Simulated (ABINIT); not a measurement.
# AlAs (F-43m): G0W0 in ABINIT against the exchange cutoff, part 2 of 2

How does the gap of AlAs (F-43m) converge in the exchange cutoff?

ABINIT 10.8.3; LDA and many-body steps on it, plane waves. Known limits of the many-body steps: not at the basis limit; exchange with frozen shells missing; no spin-orbit coupling; coarse k mesh.

So far. Step 2 (Screening, 4×4×4 mesh, 27 bands, screening to 106.1 eV): Local fields lower ε∞ by 11 %. On a Γ-centred mesh this coarse the value itself is usually too large, while a short band sum pulls it down. Step 5 (13.6 Ha): The gap on the mesh goes from 1.35 eV to 2.15 eV, a correction of +0.80 eV.

## (6) 23.8 Ha

Level of this step: G0W0 on LDA, plane waves, norm-conserving pseudopotentials (ABINIT).

The input, run.abi:

```
acell 3*1.0 Angstrom
rprim 
  0.000000000000 2.830400000000 2.830400000000
  2.830400000000 0.000000000000 2.830400000000
  2.830400000000 2.830400000000 -0.000000000000
ntypat 2
znucl 13 33
natom 2
typat 1 2
xred 
  0.000000000000 0.000000000000 0.000000000000
  0.250000000000 0.250000000000 0.250000000000
pp_dirpath "pseudos"
pseudos "Al.upf, As.upf"
ecut 34
ngkpt 4 4 4
nshiftk 1
shiftk 0 0 0
kptopt 1
chksymbreak 0
istwfk *1
occopt 1
irdwfk 1
optdriver 4
nband 27
gwcalctyp 0
ecutsigx 23.8
symsigma 1
nkptgw 2
kptgw 
  0.0000000000 0.0000000000 0.0000000000
  0.5000000000 0.5000000000 0.0000000000
bdgw 
  7 13
  8 11
ecuteps 3.9
irdscr 1
ppmodel 1
indata_prefix "in"
outdata_prefix "out"
tmpdata_prefix "tmp"
```

Launch:

```
OMP_NUM_THREADS=1 mpirun -n 4 abinit run.abi > log
```

The program printed:

```text
.Version 10.8.3 of ABINIT. v10.8.2 released Aug 2026.

 Symmetries : space group F-4 3 m (#216); Bravais cF (face-center cubic)
[... echo of the input left out ...]
== DATASET  1 ==================================================================
-   mpi_nproc: 4, omp_nthreads: 1 (-1 if OMP is not activated)

--- !DatasetInfo
iteration_state: {dtset: 1, }
dimensions: {natom: 2, nkpt: 8, mband: 27, nsppol: 1, nspinor: 1, nspden: 1, mpw: 2914, }
cutoff_energies: {ecut:  34.0, pawecutdg:  -1.0, }
[...]
Band     E0 <VxcDFT>   SigX SigC(E0)      Z dSigC/dE  Sig(E)    E-E0       E
[...]
10   5.060  -8.534  -4.568  -3.248   0.803  -0.245  -7.957   0.577   5.637
       11   5.922  -9.156  -5.063  -3.195   0.801  -0.248  -8.436   0.719   6.641

== END DATASET(S) ==============================================================
================================================================================

 -outvars: echo values of variables after computation  --------
           etotal      0.0000000000E+00
            nband          27
             nkpt           8
          spgroup         216
 [... the other variables as echoed above ...]

 Calculation completed.
```

Run time: 3.4 s. Hardware: 4 MPI ranks of Arm Neoverse V1, shared host; peak memory 0.48 GiB.

Numbers from this step:

```yaml
g0w0_gap_on_the_points_computed: 2.178 eV
starting_gap_on_the_mesh: 1.351 eV
k_of_the_valence_top: 0, 0, 0
k_of_the_conduction_bottom: 0.5, 0.5, 0
least_direct_g0w0_gap_on_the_computed_points: 2.866 eV
```

Against the run before, the gap moves by +0.025 eV.

## (7) 34 Ha

Edit run.abi of step 6 so:

```diff
@@ -26,3 +26,3 @@
 gwcalctyp 0
-ecutsigx 23.8
+ecutsigx 34
 symsigma 1
```

The program printed:

```text
.Version 10.8.3 of ABINIT. v10.8.2 released Aug 2026.

 Symmetries : space group F-4 3 m (#216); Bravais cF (face-center cubic)
[... echo of the input left out ...]
== DATASET  1 ==================================================================
-   mpi_nproc: 4, omp_nthreads: 1 (-1 if OMP is not activated)

--- !DatasetInfo
iteration_state: {dtset: 1, }
dimensions: {natom: 2, nkpt: 8, mband: 27, nsppol: 1, nspinor: 1, nspden: 1, mpw: 2914, }
cutoff_energies: {ecut:  34.0, pawecutdg:  -1.0, }
[...]
Band     E0 <VxcDFT>   SigX SigC(E0)      Z dSigC/dE  Sig(E)    E-E0       E
[...]
10   5.060  -8.534  -4.576  -3.248   0.803  -0.245  -7.963   0.570   5.630
       11   5.922  -9.156  -5.076  -3.195   0.801  -0.248  -8.446   0.710   6.632

== END DATASET(S) ==============================================================
================================================================================

 -outvars: echo values of variables after computation  --------
           etotal      0.0000000000E+00
            nband          27
             nkpt           8
          spgroup         216
 [... the other variables as echoed above ...]

 Calculation completed.
```

Elapsed: 3.4 s, on 4 MPI ranks; peak memory 0.49 GiB.

Numbers from this step:

```
G0W0 gap on the points computed              : 2.174 eV
starting gap on the mesh                     : 1.351 eV
k of the valence top                         : 0, 0, 0
k of the conduction bottom                   : 0.5, 0.5, 0
least direct G0W0 gap on the computed points : 2.868 eV
```

Against the run before, the gap moves by −0.004 eV.

## (8) The runs together

Times are wall times on 4 MPI ranks of Arm Neoverse V1, shared host, good to a factor of about two. A run's time includes the screening step that it read.

```
    run   mesh  bands  screening cutoff (eV)  DFT gap (eV)  gap on the mesh (eV)  direct (eV)  ε∞ used   time
 3.4 Ha  4×4×4     27                  106.1         1.351                 1.829        3.347    15.72  8.2 s
 6.8 Ha  4×4×4     27                  106.1         1.351                 2.056        3.008    15.72  8.5 s
13.6 Ha  4×4×4     27                  106.1         1.351                 2.153        2.848    15.72  8.6 s
23.8 Ha  4×4×4     27                  106.1         1.351                 2.178        2.866    15.72  8.7 s
  34 Ha  4×4×4     27                  106.1         1.351                 2.174        2.868    15.72  8.7 s
```

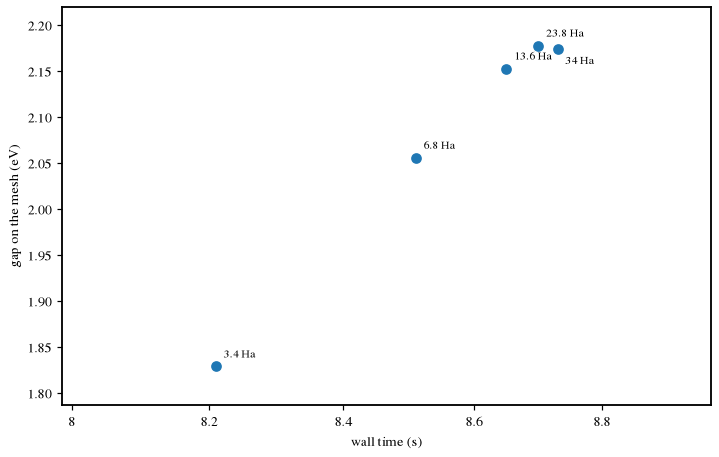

Result against wall time.

## (9) What came out

| Item | Value |
| --- | --- |
| 3.4 Ha | 1.829 eV |
| 6.8 Ha | 2.056 eV |
| 13.6 Ha | 2.153 eV |
| 23.8 Ha | 2.178 eV |
| 34 Ha | 2.174 eV |
| known limits | not at the basis limit; exchange with frozen shells missing; no spin-orbit coupling; coarse k mesh |

In words: The setting moved: exchange cutoff. From 3.4 Ha to 34 Ha the gap moves by +0.34 eV. It holds to 0.03 eV from 13.6 Ha on. Bands and screening cutoff are coupled, so a series along one setting does not show full convergence. Below the screening cutoff the correlation part is cut too. Bands and cutoff are finite, so the gap is not at the basis limit. The miss can reach some tenths of an eV and take either sign; the mesh is an error of its own. In the G0W0 runs levels were corrected at 2 k points alone, so a gap called «on the mesh» is the least over those, and an edge elsewhere would be missed. The 4×4×4 mesh is coarse for this cell, which bears on the long-range parts of exchange and screening. The norm-conserving file of at least one element keeps a d shell over frozen s and p shells of the same row. Exchange with those shells is missing from the self-energy, an error of 0.3 to 0.9 eV in cases checked, whose sign depends on which edge lies on those atoms. The many-body steps are scalar-relativistic: spin-orbit coupling is not in them.

[Paths, hosts, dates, memory and timing lines, banners, echoed tables and standing remarks are left out of the program output.]

[Logs are printed without paths, hosts, clocks, repeated set-up lines and the standing remarks that a program may print on its own settings, such as how far it seeks lower states.]

[Runs of the session that timed out or met a known fault of the program may be left out.]

[Hosts, paths, dates, database ids (printed as entryN), source tags and the programs' standing remarks are cut or masked in the printed files.]

[G0W0 gaps are taken among the corrected bands and points alone; a level outside them can change the order at an edge.]

[Where the unnamed code stands beside ABINIT at settings called matched, ABINIT's density can come from a denser mesh and the files from another edition; pairs whose starting gaps differed by over 0.03 eV were left out, so agreement reads better than it is.]
